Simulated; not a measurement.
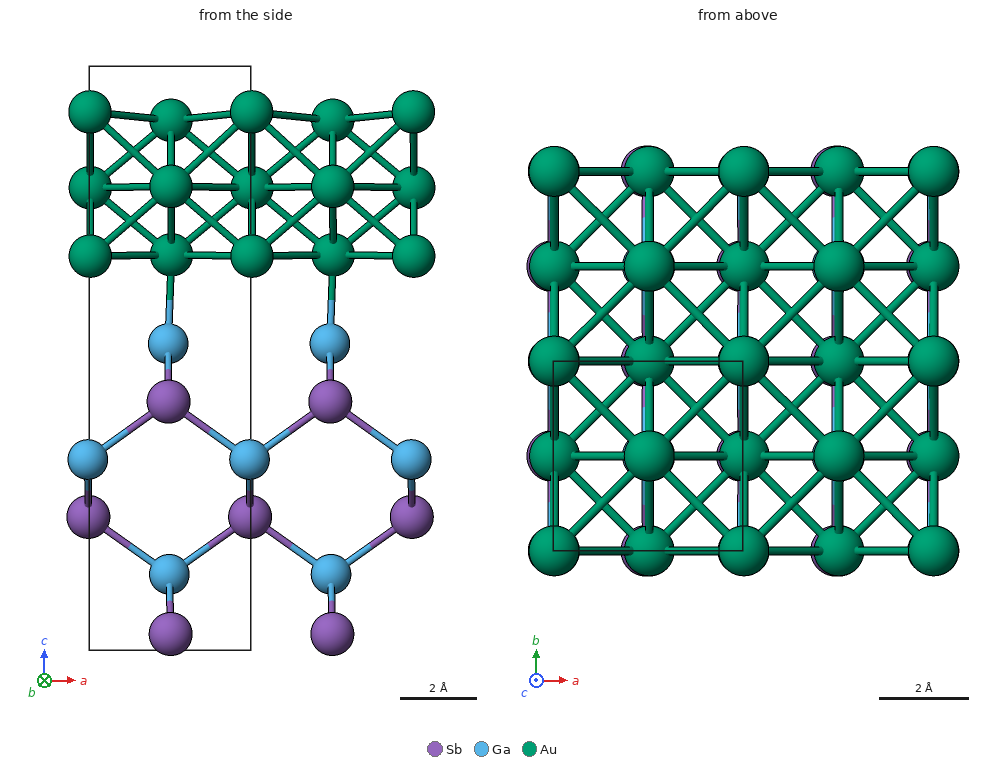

A ball-and-stick picture of a periodic stack of two materials, seen from the side and from above; the box is the simulation cell in a reduced setting, and 2×2 cells are drawn in the plane (a layer on the cell's face shows at both ends).

### Describe the two parts of the stack.

GaSb (1 0 0) (F-43m, 6 atoms) and Au (1 0 0) (Fm-3m, 6 atoms).

### Give the in-plane cell and the period of the stack.

The in-plane vectors are 4.28 and 4.28 Å long, those of GaSb, to which Au is strained; the stack repeats after 15.4 Å.

The atoms and the stacking vector were relaxed with DFT LDA, scalar-relativistic, plane waves, PAW, the in-plane cell held. The two parents, named as they started, are listed structures, not always the stable forms, and thin layers can change their stacking on relaxation.

Cost: the LDA cell relaxation behind this (12 atoms in its input) took 12 min of wall time on 4 threads of Arm Neoverse V1, with a peak memory of 1.7 GiB. The host was shared, so the time is rough. The program was a development build.
